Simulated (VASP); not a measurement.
MoS2: single-point calculation at one volume of an equation of state

System: MoS2 (R-3m, 3 atoms in the cell).
Method: Kohn-Sham DFT of a periodic cell, PBEsol, VASP PAW PBE potentials, recommended, no spin polarisation (VASP 6.6.1).

The structure derives from an entry of the Crystallography Open Database.

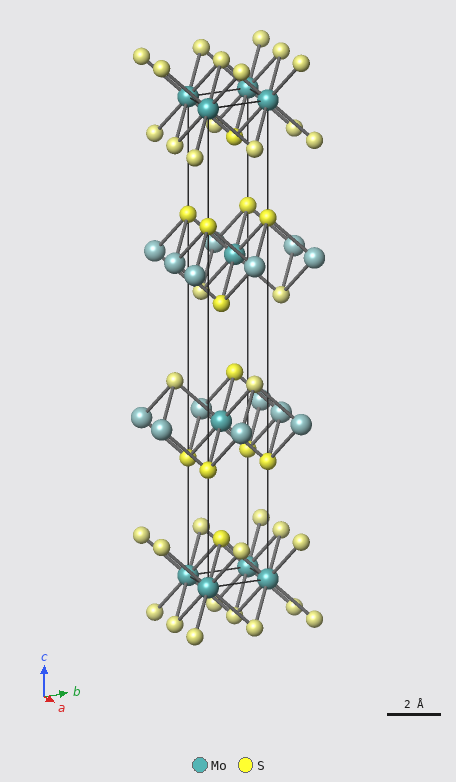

The structure (ball-and-stick view of the cell 3 times as large as that of the calculation, set on its symmetry axes, seen slightly off an axis; neighbours outside the cell are drawn fainter). An atom can appear more than once, as a periodic image.

Results in brief

```tsv
quantity	value
outcome	converged
space group (tolerance 0.01 Å)	R-3m (166)
electrons treated	26
free energy	−22.6201 eV
gap on the k-point mesh	none (metallic)
pressure	−2.96 GPa
largest force (length of the vector)	0.312 eV/Å
hardware	1 thread of Intel Xeon (Granite Rapids), 64 GiB of memory available, shared host
wall time	86 s
peak memory	0.33 GiB
```

INCAR
```
SYSTEM = MoS2
  PREC = Accurate
  ENCUT = 520
  EDIFF = 1E-6
  ISMEAR = -1
  SIGMA = 0.05
  LREAL = .False.
  LASPH = .True.
  NELM = 60
  ALGO = Fast
  ISIF = 2
  LWAVE = .False.
  LCHARG = .False.
  GGA = PS
```

KPOINTS
```
Automatic mesh
0
Gamma
  8 8 8
  0 0 0
```

POSCAR
```
MoS2                                    
1.0
    1.5725860707      0.9079329912      6.1156864406
   -1.5725860707      0.9079329912      6.1156864406
   -0.0000000000     -1.8158659825      6.1156864406
  Mo              S             
     1     2
Direct
     0.0000000000000000    0.0000000000000000    0.0000000000000000
     0.2456188716994074    0.2456188716994074    0.2456188716994074
     0.7543811283005928    0.7543811283005928    0.7543811283005928
```

Launch command:
```bash
cat potpaw_PBE.64/Mo_sv/POTCAR potpaw_PBE.64/S/POTCAR > POTCAR
mpirun -np 1 vasp_std > vasp.out
```

OSZICAR
```
N       E                     dE             d eps       ncg     rms          rms(c)
DAV:   1     0.185535007643E+03    0.18554E+03   -0.13734E+04  2218   0.145E+03
DAV:   2    -0.173640414282E+02   -0.20290E+03   -0.20044E+03  2876   0.354E+02
DAV:   3    -0.240839516182E+02   -0.67199E+01   -0.66540E+01  2762   0.618E+01
DAV:   4    -0.241635961753E+02   -0.79645E-01   -0.79216E-01  2757   0.671E+00
DAV:   5    -0.241647252974E+02   -0.11291E-02   -0.11289E-02  2840   0.775E-01    0.239E+01
RMM:   6    -0.231852401155E+02    0.97949E+00   -0.68045E+00  2290   0.175E+01    0.843E+00
RMM:   7    -0.227150469079E+02    0.47019E+00   -0.12740E+00  2224   0.789E+00    0.671E+00
RMM:   8    -0.226207599794E+02    0.94287E-01   -0.57528E-01  2366   0.512E+00    0.106E+00
RMM:   9    -0.226204404646E+02    0.31951E-03   -0.70655E-02  2646   0.205E+00    0.369E-01
RMM:  10    -0.226198822801E+02    0.55818E-03   -0.10253E-02  2620   0.809E-01    0.126E-01
RMM:  11    -0.226200907394E+02   -0.20846E-03   -0.26573E-03  2693   0.359E-01    0.727E-02
RMM:  12    -0.226200626509E+02    0.28088E-04   -0.47507E-04  2645   0.167E-01    0.253E-02
RMM:  13    -0.226200667940E+02   -0.41431E-05   -0.10733E-04  2753   0.788E-02    0.115E-02
RMM:  14    -0.226200684599E+02   -0.16658E-05   -0.19542E-05  2586   0.321E-02    0.747E-03
RMM:  15    -0.226200685744E+02   -0.11457E-06   -0.62348E-06  2238   0.202E-02
   1 F= -.22620069E+02 E0= -.22613136E+02  d E =-.138645E-01
```

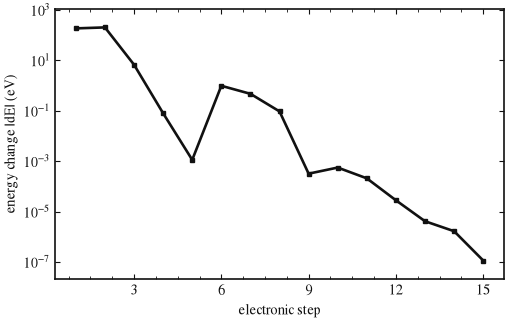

Convergence of the self-consistent field: energy change |dE| against the electronic step. It takes 15 electronic steps. The density is held fixed in the first few steps, and dE rises again when its update begins.

Parts of OUTCAR
```
SYSTEM = MoS2
   PREC = Accurate
   ENCUT = 520
   EDIFF = 1E-6
   ISMEAR = -1
   LREAL = .False.
   LASPH = .True.
   NELM = 60
   ISIF = 2
   GGA = PS

 ion  position               nearest neighbor table
   1  0.000  0.000  0.000-   3 2.43   2 2.43   3 2.43   3 2.43   2 2.43   2 2.43
   2  0.246  0.246  0.246-   1 2.43   1 2.43   1 2.43
   3  0.754  0.754  0.754-   1 2.43   1 2.43   1 2.43

  LATTYP: Found a trigonal (rhomboedric) cell.
 ALAT       =     6.3795759974
 COS(alpha) =     0.8784723181

  Lattice vectors:

 A1 = (   1.5725860707,   0.9079329912,   6.1156864406)
 A2 = (  -1.5725860707,   0.9079329912,   6.1156864406)
 A3 = (   0.0000000000,  -1.8158659825,   6.1156864406)

Analysis of symmetry for initial positions (statically):
=====================================================================
 Subroutine PRICEL returns:
 Original cell was already a primitive cell.

 Routine SETGRP: Setting up the symmetry group for a
 trigonal (rhombohedral) supercell.

 Subroutine GETGRP returns: Found 12 space group operations
 (whereof 12 operations were pure point group operations)
 out of a pool of 12 trial point group operations.

The static configuration has the point symmetry D_3d.

Analysis of symmetry for dynamics (positions and initial velocities):
=====================================================================
 Subroutine PRICEL returns:
 Original cell was already a primitive cell.

 Routine SETGRP: Setting up the symmetry group for a
 trigonal (rhombohedral) supercell.

 Subroutine GETGRP returns: Found 12 space group operations
 (whereof 12 operations were pure point group operations)
 out of a pool of 12 trial point group operations.

The dynamic configuration has the point symmetry D_3d.

 Subroutine INISYM returns: Found 12 space group operations
 (whereof 12 operations are pure point group operations),
 and found     1 'primitive' translations

----------------------------------------------------------------------------------------

                                     Primitive cell

  volume of cell :      52.3920

  direct lattice vectors                    reciprocal lattice vectors
     1.572586071  0.907932991  6.115686441     0.317947621  0.183567145  0.054504647
    -1.572586071  0.907932991  6.115686441    -0.317947621  0.183567145  0.054504647
     0.000000000 -1.815865983  6.115686441     0.000000000 -0.367134289  0.054504647

  length of vectors
     6.379575997  6.379575997  6.379575997     0.371158110  0.371158110  0.371158110

  position of ions in fractional coordinates (direct lattice)
     0.000000000  0.000000000  0.000000000
     0.245618872  0.245618872  0.245618872
     0.754381128  0.754381128  0.754381128

  ion indices of the primitive-cell ions
   primitive index   ion index
                 1           1
                 2           2
                 3           3

----------------------------------------------------------------------------------------

 KPOINTS: Automatic mesh

Automatic generation of k-mesh.
 Grid dimensions read from file:
 generate k-points for:    8    8    8

 Generating k-lattice:

  Cartesian coordinates                     Fractional coordinates (reciprocal lattice)
     0.039743453  0.022945893  0.006813081     0.125000000  0.000000000  0.000000000
    -0.039743453  0.022945893  0.006813081     0.000000000  0.125000000  0.000000000
     0.000000000 -0.045891786  0.006813081     0.000000000  0.000000000  0.125000000

  Length of vectors
     0.046394764  0.046394764  0.046394764

  Shift w.r.t. Gamma in fractional coordinates (k-lattice)
     0.000000000  0.000000000  0.000000000

 Subroutine IBZKPT returns following result:
 ===========================================

 Found     65 irreducible k-points:

 Following reciprocal coordinates:
            Coordinates               Weight
  0.000000  0.000000  0.000000      1.000000
  0.125000 -0.000000 -0.000000      6.000000
  0.250000 -0.000000 -0.000000      6.000000
  0.375000 -0.000000 -0.000000      6.000000
  0.500000 -0.000000 -0.000000      3.000000
  0.125000  0.125000 -0.000000      6.000000
  0.250000  0.125000 -0.000000     12.000000
  0.375000  0.125000 -0.000000     12.000000
  0.500000  0.125000 -0.000000     12.000000
 -0.375000  0.125000  0.000000     12.000000
 -0.250000  0.125000  0.000000     12.000000
 -0.125000  0.125000  0.000000      6.000000
  0.250000  0.250000 -0.000000      6.000000
  0.375000  0.250000 -0.000000     12.000000
  0.500000  0.250000 -0.000000     12.000000
 -0.375000  0.250000  0.000000     12.000000
 -0.250000  0.250000  0.000000      6.000000
  0.375000  0.375000 -0.000000      6.000000
  0.500000  0.375000  0.000000     12.000000
 -0.375000  0.375000  0.000000      6.000000
  0.500000  0.500000 -0.000000      3.000000
  0.125000  0.125000  0.125000      2.000000
  0.250000  0.125000  0.125000      6.000000
  0.375000  0.125000  0.125000      6.000000
 [... further k-points ...]
   k-points           NKPTS =     65   k-points in BZ     NKDIM =     65   number of bands    NBANDS=     17
   number of dos      NEDOS =    301   number of ions     NIONS =      3
   total plane-waves  NPLWV = 110592
   dimension x,y,z NGX =    48 NGY =   48 NGZ =   48
   dimension x,y,z NGXF=    96 NGYF=   96 NGZF=   96
   ions per type =               1   2
   NGX,Y,Z   is equivalent  to a cutoff of  12.51, 12.51, 12.51 a.u.
   NGXF,Y,Z  is equivalent  to a cutoff of  25.02, 25.02, 25.02 a.u.
 SYSTEM =  MoS2
   PREC   = accura    normal or accurate (medium, high low for compatibility)
   ISTART =      0    job   : 0-new  1-cont  2-samecut
   ICHARG =      2    charge: 1-file 2-atom 10-const
   ISPIN  =      1    spin polarized calculation?
   LNONCOLLINEAR =      F non collinear calculations
   LSORBIT =      F    spin-orbit coupling
   LASPH  =      T    aspherical Exc in radial PAW
   ENCUT  =  520.0 eV  38.22 Ry    6.18 a.u.  11.86 11.86 11.86*2*pi/ulx,y,z
   NELM   =     60;   NELMIN=  2; NELMDL= -5     # of ELM steps
   EDIFF  = 0.1E-05   stopping-criterion for ELM
   LREAL  =      F    real-space projection
   EDIFFG = 0.1E-04   stopping-criterion for IOM
   NSW    =      0    number of steps for IOM
   IBRION =     -1    ionic relax: 0-MD 1-quasi-New 2-CG
   NFREE  =      0    steps in history (QN), initial steepest desc. (CG)
   ISIF   =      2    stress and relaxation
   ISYM   =      2    0-nonsym 1-usesym 2-fastsym
   POTIM  = 0.5000    time-step for ionic-motion
   TEBEG  =    0.0;   TEEND  =   0.0 temperature during run
   PSTRESS=    0.0 pullay stress
   NELECT =      26.0000    total number of electrons
   NUPDOWN=      -1.0000    fix difference up-down
   EMIN   =  10.00;   EMAX   =-10.00  energy-range for DOS
   EFERMI =   0.00;   METHOD = LEGACY
   ISMEAR =    -1;   SIGMA  =   0.05  broadening in eV -4-tet -1-fermi 0-gaus
   EFERMI_NEDOS =   21; number of points for ismear=-14 and -15
   IALGO  =     68    algorithm
   IMIX   =      4    mixing-type and parameters
     AMIX     =   0.40;   BMIX     =  1.00
     AMIX_MAG =   1.60;   BMIX_MAG =  1.00
  volume/ion in A,a.u.               =      17.46       117.85
  Fermi-wavevector in a.u.,A,eV,Ry     =   1.296118  2.449307 22.856708  1.679921
  Thomas-Fermi vector in A             =   2.427594
   LORBIT       =      0    0 simple, 1 ext, 2 COOP (PROOUT), +10 PAW based schemes
   GGA     = PS    functional components
   LHFCALC =     F    Hartree Fock is set to
   AEXX    =    0.0000 exact exchange contribution
   IVDW    =     0    specifies the selected vdW correction
   LEPSILON=     F    determine dielectric tensor
   LRPA    =     F    only Hartree local field effects (RPA)
 non-spin polarized calculation
 RMM-DIIS sequential band-by-band and
  energy-cutoff  :      520.00
  volume of cell :       52.39
 maximum number of plane-waves:      1428
   NGX = 23   NGY = 23   NGZ = 23

 number of electron      26.0000000 magnetization

 Free energy of the ion-electron system (eV)
  ---------------------------------------------------
  ext. energy  EPLUGINS =         0.00000000
  ---------------------------------------------------
  free energy    TOTEN  =       -22.62006857 eV

  energy without entropy =      -22.60620408  energy(sigma->0) =      -22.61313633

 E-fermi :   7.8485     XC(G=0): -11.1833     alpha+bet :-13.7766

 val. band max:        7.8410499141   @ k =   0.2500   0.2500   0.2500
 cond. band min:       7.8635047566   @ k =   0.5000   0.3750   0.1250
 fundamental gap:      0.0224548425
 Fermi energy:         7.8485106748

 k-point     1 :       0.0000    0.0000    0.0000
  band No.  band energies     occupation
      1     -53.7452      2.00000
      2     -27.8634      2.00000
      3     -27.7158      2.00000
      4     -27.7158      2.00000
      5      -7.2241      2.00000
      6      -5.6411      2.00000
      7       0.7664      2.00000
      8       4.1979      2.00000
      9       4.1979      2.00000
     10       6.2234      2.00000
     11       6.2923      2.00000
     12       7.0592      2.00000
     13       7.0592      2.00000
     14       7.9155      0.41490
     15       7.9155      0.41490
     16      11.0366      0.00000
     17      11.0366      0.00000

 k-point     2 :       0.1250   -0.0000   -0.0000
  band No.  band energies     occupation
      1     -53.7388      2.00000
      2     -27.8513      2.00000
      3     -27.7780      2.00000
      4     -27.7301      2.00000
      5      -6.9684      2.00000
      6      -5.5732      2.00000
      7       1.1017      2.00000
      8       3.6096      2.00000
      9       4.3199      2.00000
     10       5.7653      2.00000
     11       6.1868      2.00000
     12       6.4446      2.00000
     13       6.6850      2.00000
     14       8.0104      0.07559
     15       8.4952      0.00000
     16      10.5339      0.00000
     17      10.9090      0.00000

 k-point     3 :       0.2500   -0.0000   -0.0000
  band No.  band energies     occupation
      1     -53.7233      2.00000
      2     -27.9259      2.00000
      3     -27.8216      2.00000
      4     -27.7642      2.00000
      5      -6.2952      2.00000
      6      -5.3679      2.00000
      7       1.7978      2.00000
      8       3.0186      2.00000
      9       3.7114      2.00000
     10       4.3459      2.00000
     11       5.7635      2.00000
     12       6.1286      2.00000
     13       6.1795      2.00000
     14       8.4122      0.00003
     15       8.8828      0.00000
     16      10.8154      0.00000
     17      10.8698      0.00000

 k-point     4 :       0.3750   -0.0000   -0.0000
  band No.  band energies     occupation
      1     -53.7078      2.00000
      2     -28.0704      2.00000
      3     -27.7981      2.00000
      4     -27.7920      2.00000
      5      -5.6272      2.00000
      6      -4.9311      2.00000
      7       1.7251      2.00000
      8       2.0549      2.00000
      9       3.2710      2.00000
     10       4.0538      2.00000
     11       4.8545      2.00000
     12       5.9135      2.00000
     13       6.4078      2.00000
     14       9.0555      0.00000
     15       9.3563      0.00000
     16      10.9602      0.00000
     17      11.5129      0.00000

 k-point     5 :       0.5000   -0.0000   -0.0000
  band No.  band energies     occupation
      1     -53.7013      2.00000
      2     -28.1293      2.00000
      3     -27.8120      2.00000
      4     -27.7796      2.00000
      5      -5.4392      2.00000
      6      -4.5313      2.00000
      7       0.9188      2.00000
      8       2.4493      2.00000
      9       2.5596      2.00000
     10       3.9035      2.00000
     11       5.1219      2.00000
     12       5.8175      2.00000
     13       6.5589      2.00000
     14       9.2005      0.00000
     15       9.9444      0.00000
     16      10.9916      0.00000
     17      11.7531      0.00000

 [... the levels of 18 k-points are left out ...]

 k-point    24 :       0.3750    0.1250    0.1250
  band No.  band energies     occupation
      1     -53.7233      2.00000
      2     -27.9259      2.00000
      3     -27.8216      2.00000
      4     -27.7642      2.00000
      5      -6.2457      2.00000
      6      -5.4302      2.00000
      7       1.7670      2.00000
      8       3.1904      2.00000
      9       3.6438      2.00000
     10       4.3627      2.00000
     11       5.6189      2.00000
     12       6.0916      2.00000
     13       6.1692      2.00000
     14       8.7229      0.00000
     15       8.8598      0.00000
     16      10.4597      0.00000
     17      10.9627      0.00000

 [... further k-points ...]

------------------------ aborting loop because EDIFF is reached ----------------------------------------

  FORCE on cell =-STRESS in cart. coord.  units (eV):
  Direction    XX          YY          ZZ          XY          YZ          ZX
  --------------------------------------------------------------------------------------
  -------------------------------------------------------------------------------------
  Total       -0.8892593     -0.8892593     -1.1259408      0.0000000      0.0000000      0.0000000
  in kB      -27.1940753    -27.1940753    -34.4319382      0.0000000      0.0000000      0.0000000
  external PRESSURE =     -29.6066963 kB  Pullay stress =       0.0000000 kB

 VOLUME and BASIS-vectors are now :
 -----------------------------------------------------------------------------
  energy-cutoff  :      520.00
  volume of cell :       52.39
      direct lattice vectors                 reciprocal lattice vectors
     1.572586071  0.907932991  6.115686441     0.317947621  0.183567145  0.054504647
    -1.572586071  0.907932991  6.115686441    -0.317947621  0.183567145  0.054504647
     0.000000000 -1.815865983  6.115686441     0.000000000 -0.367134289  0.054504647

 POSITION                                       TOTAL-FORCE (eV/Angst)
 -----------------------------------------------------------------------------------
      0.00000      0.00000      0.00000         0.000000     -0.000000      0.000000
      0.00000     -0.00000      4.50638         0.000000     -0.000000      0.311823
      0.00000     -0.00000     13.84068         0.000000      0.000000     -0.311823
 -----------------------------------------------------------------------------------
    total drift:                                0.000000     -0.000000     -0.000000

  FREE ENERGIE OF THE ION-ELECTRON SYSTEM (eV)
  ---------------------------------------------------
  free  energy   TOTEN  =       -22.6200685744 eV

  energy  without entropy=      -22.6062040790  energy(sigma->0) =      -22.61313633
```

CONTCAR
```
MoS2
   1.00000000000000
     1.5725860706999999    0.9079329912000000    6.1156864406000002
    -1.5725860706999999    0.9079329912000000    6.1156864406000002
     0.0000000000000000   -1.8158659825000001    6.1156864406000002
  Mo              S
     1     2
Direct
     0.0000000000000000    0.0000000000000000    0.0000000000000000
     0.2456188716994063    0.2456188716994063    0.2456188716994063
     0.7543811283005937    0.7543811283005937    0.7543811283005937

  0.00000000E+00  0.00000000E+00  0.00000000E+00
  0.00000000E+00  0.00000000E+00  0.00000000E+00
  0.00000000E+00  0.00000000E+00  0.00000000E+00
```

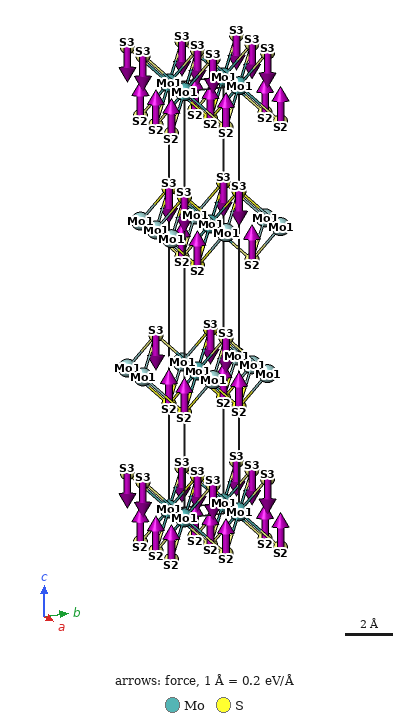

Forces on the atoms as pink arrows (ball-and-stick view of the cell 3 times as large as that of the calculation, set on its symmetry axes, seen slightly off an axis; neighbours outside the cell are drawn fainter; atoms are numbered from 1 in the order of the input). The largest act on S2, S3 (0.31 eV/Å). The geometry is not a stationary point of this energy.
